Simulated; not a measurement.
# H_i (bond centre, by O) in NbPO5 (P4/nmm), charge +1, part 2 of 2

One charge state (+1) of a hydrogen interstitial in NbPO5 (P4/nmm), run in a cell of 84 host atoms with 1 H put in.

Plane-wave PAW DFT, PBEsol; relaxation and single points of a defect supercell at fixed charge in a uniform background.

So far: Set-up; Relaxing the atoms, PBEsol.

### 2. Relaxing the atoms, PBEsol (continued)

Level of this step: plane-wave PAW DFT, PBEsol; relaxation of all atoms of a defect supercell at fixed charge in a uniform background.

The steps of the relaxation (22 of 33):

```csv
step,energy less that of the first step (eV),largest force component (eV/Å)
1,0.0000,73.0371
3,-17.5520,7.2344
4,-19.0744,4.4021
6,-21.0510,3.5367
7,-21.6181,2.3649
9,-22.2025,0.8364
10,-22.2005,1.1772
12,-22.4006,0.8742
13,-22.4581,0.8794
15,-22.4841,0.8077
16,-22.5796,0.1941
18,-22.5807,0.1468
19,-22.5866,0.0430
21,-22.5874,0.0230
22,-22.5878,0.0341
24,-22.5893,0.0639
25,-22.5901,0.0903
27,-22.6008,0.1297
28,-22.6033,0.0964
30,-22.6056,0.0291
31,-22.6057,0.0288
33,-22.6058,0.0054
```

Relaxation steps 10, 15 were tried and not accepted.

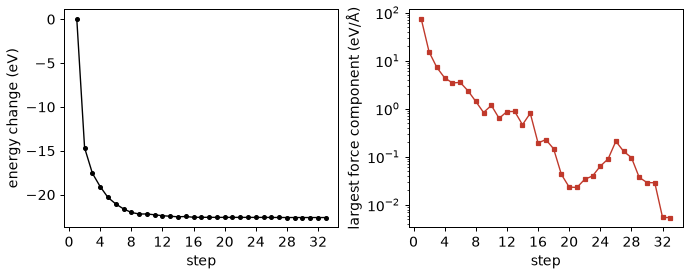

Energy and largest force along the relaxation.

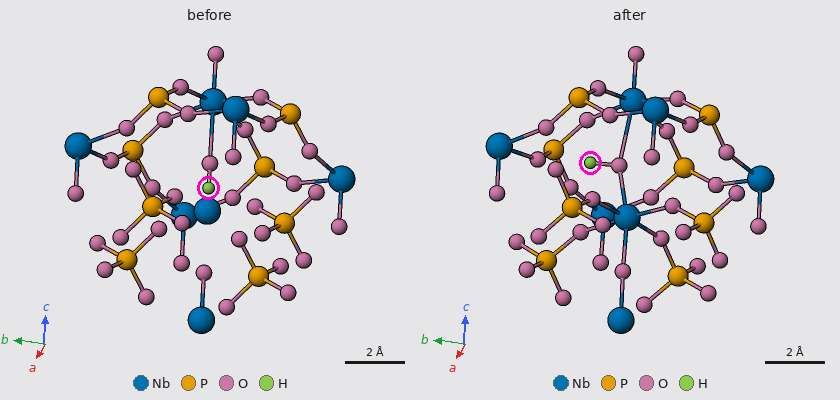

Before and after: the atoms that start within 5 Å of the centre. H85, which moves most, is ringed if it is among them.

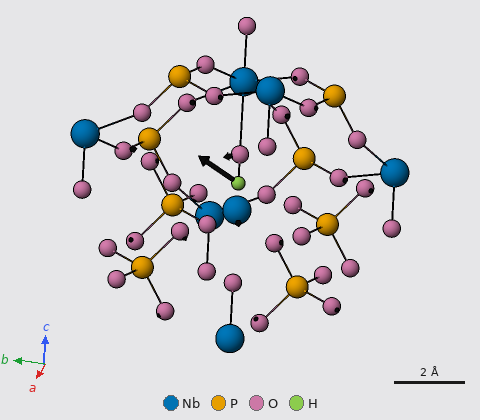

Displacements in the relaxation from the typed sites near the centre, scaled, the mean shift taken out; the longest in the cell stands for 1.60 Å.

The atoms that moved most (Å, from the sites as typed, ahead of the random displacement, the mean shift of all atoms taken out):

```csv
atom,dx,dy,dz,length
H85,-0.708,1.117,0.907,1.604
O41,-0.184,0.275,-0.082,0.341
O55,0.051,-0.257,0.014,0.262
Nb3,0.017,-0.033,-0.244,0.247
O51,0.165,-0.036,0.008,0.169
O37,0.147,-0.016,0.063,0.161
O47,-0.012,-0.134,-0.065,0.149
O9,0.109,-0.027,-0.094,0.147
```

The largest force component ends at 0.0054 eV/Å, within the tolerance of 0.01 eV/Å. The energy fell by 22.61 eV, counted from the randomly displaced start.

Neighbours of H85 at the end:

```csv
atom,distance (Å)
O41,0.995
O55,1.941
O9,2.405
Nb3,2.422
O37,2.435
P34,2.516
O53,2.604
O45,2.627
O17,2.656
```

### 3. Single point

This run also reports how far each state near the gap is spread.

qp1.point/input.yaml reads:

```yaml
crystal:
  checkpoint: "../qp1.relax_smeared.run"
  host: checkpoint
total_charge: 1
basis:
  ecutwfc: 420
  xc_grid: 2
hamiltonian:
  xc: pbesol
kpoints:
  mp_grid: { grid: [1, 1, 1] }
scf:
  occupations: { method: fermi_dirac, width: 0.01 }
  max_iter: 80
output:
  forces: true
  eigenvalues: true
  charged_corrections:
    epsilon: [4.22, 4.22, 4.06]
    static_epsilon: [14.19, 14.19, 7.81]
    defect_position: [0.25, 0.25, 0.329359]
  eigenstates: { localisation: true }
  populations: true
  band_densities: [{ bands: [v1, v1] }, { bands: [c1, c1] }]
  write_density: true
  write_potential: true
  volumetric_format: npy
checkpoint:
  read: "../qp1.relax_smeared.run"
  write: "../qp1.point.run"
  compress: false
  write_wavefunctions: false
  write_every: 100000
```

Run with:

```bash
> dft run input.yaml --threads 4 --pin off --max-ram 7536MiB --backend cpu --events-out ev --progress --plain --runs-dir out
```

Numbers of over 12 decimals in the logs are rounded to 6 here.

What it wrote:

```text
[...]
crystal.checkpoint: the structure is that of <dir>, a `relax` run, at its step 33: its result, under pbesol at a charge of 1 e; 85 atoms read, 0 with a starting moment; crystal.structure_sha256 for this input is
[...]
Crystal: 85 atoms, lattice volume = 1016.170 Å³
Basis set: ecut = 420 eV, 19877 PW (Γ), exchange–correlation on 128×128×180 points (8 copies of the dense FFT grid, shifted against one another)
Bands: 373, of which v1, the nominal top of the filled ones, is band 288 counted from 1 (287 counted from 0)
Symmetry: 1 space group operations
[...]
k-points: 1
[...]
SCF iter   1: F=—  HF=-96558.677069 eV  |F-HF|=—  |Δ(HF+E_count)|=         —  Δρ=1.84e-6  dr2=3.41e-8  ethr=1.87e-11  ⟨swp⟩=4.0  Hψ=913  notcnv=0
[...]
SCF iter   2: F=-96558.677069 eV  HF=-96558.677069 eV  |F-HF|=4.92e-9  |Δ(HF+E_count)|=   7.97e-9  Δρ=1.14e-6  dr2=1.61e-8  ethr=5.92e-12  ⟨swp⟩=8.0  Hψ=1908  notcnv=0
SCF 1 converged in 2 iterations: F = -96558.677069 eV  dr2 = 1.61e-8
[...]
SCF converged after 2 iterations
Free energy (F): -96558.677069 eV
[...]
Internal energy: -96558.677069 eV  (E = F + TS)
E sigma→0 (E₀):  -96558.677069 eV
Fermi energy:    7.089820 eV
[...]
--- Forces (eV/Å), atoms counted from 1 ---
  atom   1  Nb     0.00057713    -0.00060666     0.00013309
  atom   2  Nb    -0.00047736     0.00034117    -0.00032267
  atom   3  Nb     0.00213147     0.00259543     0.00179071
  [... 5 atoms left out ...]
  atom   9  O      0.00160357    -0.00051262    -0.00045076
  [... 1 atom left out ...]
  atom  11  O     -0.00010439    -0.00101122    -0.00201562
  [... 1 atom left out ...]
  atom  13  O     -0.00107484    -0.00054840     0.00065541
  [... 3 atoms left out ...]
  atom  17  O     -0.00060169     0.00061079     0.00008347
  [... 1 atom left out ...]
  atom  19  O     -0.00132422    -0.00044399     0.00046603
  [... 11 atoms left out ...]
  atom  31  Nb     0.00381706    -0.00461746    -0.00086539
  [... 9 atoms left out ...]
  atom  41  O     -0.00162525     0.00239400     0.00006016
  [... 13 atoms left out ...]
  atom  55  O     -0.00329363    -0.00265198    -0.00048710
  [... 29 atoms left out ...]
  atom  85  H      0.00013962     0.00053154    -0.00136417
  max |Σ_I F_I| component: 3.42e-5 eV/Å
[...]
F Makov-Payne    = n/a  (the rows are of the electrons' constant alone; dft place-levels tells what screens the charge)
[...]
--- Band table (eV) ---
[...]
--- Löwdin populations: 85 sites ---
  site symbol       q [e]
     0     Nb     11.4256
     1     Nb     11.4252
     2     Nb     11.3647
  [... 5 atoms left out ...]
     8      O      6.6752
  [... 1 atom left out ...]
    10      O      6.6456
  [... 1 atom left out ...]
    12      O      6.5120
  [... 3 atoms left out ...]
    16      O      6.6702
  [... 1 atom left out ...]
    18      O      6.6535
  [... 11 atoms left out ...]
    30     Nb     11.4156
  [... 9 atoms left out ...]
    40      O      6.6249
  [... 13 atoms left out ...]
    54      O      6.7092
  [... 29 atoms left out ...]
    84      H      0.6169
  spilling = 0.010751 (of n_electrons = 576.000000)
--- Band densities, each state counted as filled ---
  window                                       electrons  max residual (eV)  cut levels
  bands: [v1, v1]                               2.000000             2.5e-9           0
  bands: [c1, c1]                               2.000000             2.4e-5           0
```

Wall time 4.5 s (4 threads of Intel Xeon 6975P-C (Granite Rapids), shared host); peak memory 1.4 GiB; 15 s of CPU time.

From eigenstates.tsv, first k-point; energies on the run's zero. The participation number counts the atoms that a state is spread over, of 85; bands count from 0.

```csv
spin,band,energy (eV),occupation,participation,largest share on,share
both,282,5.374,2.00,33.7,O24,0.07
both,283,5.376,2.00,35.3,O27,0.05
both,284,5.409,2.00,35.2,O44,0.07
both,285,5.419,2.00,29.0,O44,0.08
both,286,5.425,2.00,34.8,O56,0.05
both,287,5.611,2.00,40.7,O68,0.04
both,288,8.569,0.00,4.4,Nb3,0.44
both,289,8.672,0.00,5.5,Nb3,0.37
both,290,8.817,0.00,9.8,Nb3,0.27
both,291,8.937,0.00,14.3,Nb29,0.17
both,292,8.975,0.00,12.3,Nb3,0.18
```

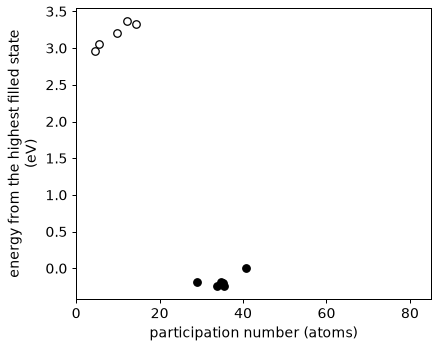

States next to the filling edge at the first k-point: energy against spread. Filled marks are occupied, open marks empty.

Under PBEsol at the zone centre alone, the highest filled state is spread over 41 of 85 atoms, and the lowest empty one, 2.96 eV above it, is spread over 4 of 85 atoms.

Löwdin populations of the atoms near the centre, and their excess over far atoms of the same element, which can also hold differences between inequivalent host sites (the log counts sites from 0):

```csv
atom,distance from the centre (Å),electrons,excess
O41,0.90,6.625,-0.002
Nb3,1.10,11.365,-0.056
H85,1.60,0.617,-
O11,2.27,6.646,0.018
O19,2.27,6.653,0.026
O9,2.28,6.675,0.048
O17,2.29,6.670,0.043
O13,3.13,6.512,-0.115
```

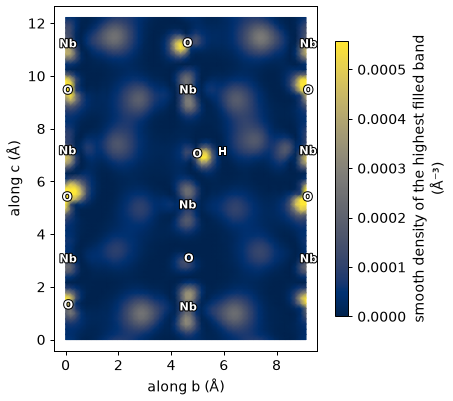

Smooth density of the highest filled band in the bc plane at fractional x = 0.250, through the centre, with atoms of Nb and O and H within 0.45 Å of it.

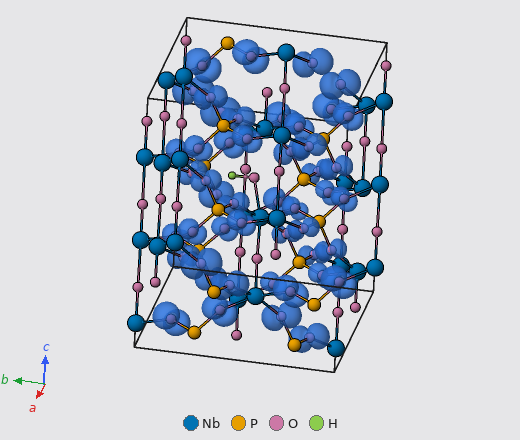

Surface of smooth density of the highest filled band = 0.0093 Å⁻³, which holds about 70 % of the integral of its size.

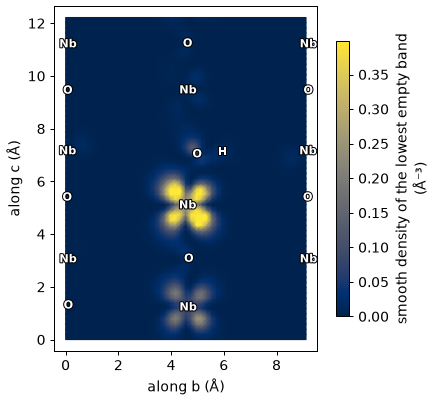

Smooth density of the lowest empty band in the bc plane at fractional x = 0.250, through the centre, with atoms of Nb and O and H within 0.45 Å of it.

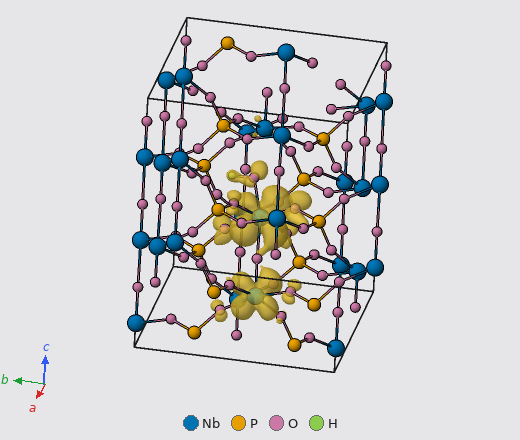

Surface of smooth density of the lowest empty band = 0.024 Å⁻³, which holds about 70 % of the integral of its size.

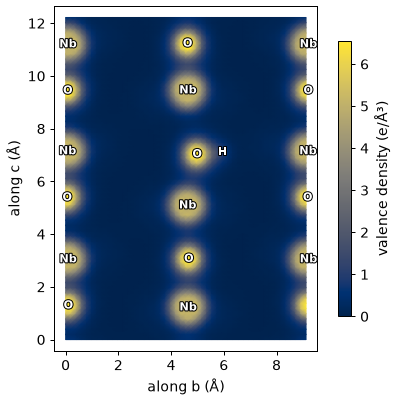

Valence density in the bc plane at fractional x = 0.250, through the centre, with atoms of Nb and O and H within 0.45 Å of it. It is the smooth field of the valence electrons, not physical close to the nuclei.

From the caveats of place-levels on the PBEsol run of this state at the zone centre alone, each cut to its opening words:

- charge +1: it parts from the run at its places by a charge that spreads by about 3.3 Å along one vector (2.1 Å or more is wide), by its potential at epsilon [4.22, 4.22, [...]
- charge +1: its only k-point is the zone centre, where a defect's energies can be off by tenths of an eV or more
- charge +1: its displacements don't fall off away from the defect: farther atoms stand 0.063 Å off the host's places

### 4. What came out

* charge: +1
* total moment: none, the run has no spin polarisation
* energy gained in the first finished relaxation of this state as set up: 22.61 eV, from the start as set up
* largest displacement from the places given at the start: 1.60 Å
* neighbours of H85: O 0.99, O 1.94, O 2.40, Nb 2.42, O 2.44, P 2.52 Å
* highest filled state at the first k-point: spread over 41 of 85 atoms
* lowest empty state at the first k-point: 2.96 eV above it, spread over 4 of 85 atoms

In words: At charge +1 the cell relaxes by 22.61 eV from its start (a figure that depends in part on that start) in its first finished relaxation; after the last one (PBEsol) atoms stand up to 1.60 Å from the places given at the start; at the first k-point the highest filled state is spread over 41 of 85 atoms and the lowest empty one lies 2.96 eV above it. place-levels (PBEsol) holds charge +1 at 0 μB. The energy fell by 22.606 eV from the randomly displaced start; against the sites as typed, H85 ends farthest off, by 1.60 Å, once the mean shift is taken out. H85 ends 1.60 Å from where it was put, so the defect's name tells the start alone. Against a neutral run at the same places, place-levels reads the difference in charge as wide (3.32 Å where it is widest against the cell, wide from 2.12 Å); the carrier so read can be that of either run. Keep in mind: sampling at the zone centre alone can move energies of charged and open-shell states by tenths of an eV or more in cells of this size; PBEsol makes the gap too small and tends to spread out bound carriers.

[Logs are printed without paths, hosts, clocks, repeated set-up lines and the standing remarks that a program may print on its own settings, such as how far it seeks lower states.]

[Hosts, paths, dates, database ids (printed as entryN), source tags and the programs' standing remarks are cut or masked in the printed files.]

[A defect's name tells the site on which it was built; relaxed atoms can leave that site.]

[For some hosts the program warned that the k-mesh of the response run may be too coarse for force constants and the static dielectric constant; such warnings are not shown here.]
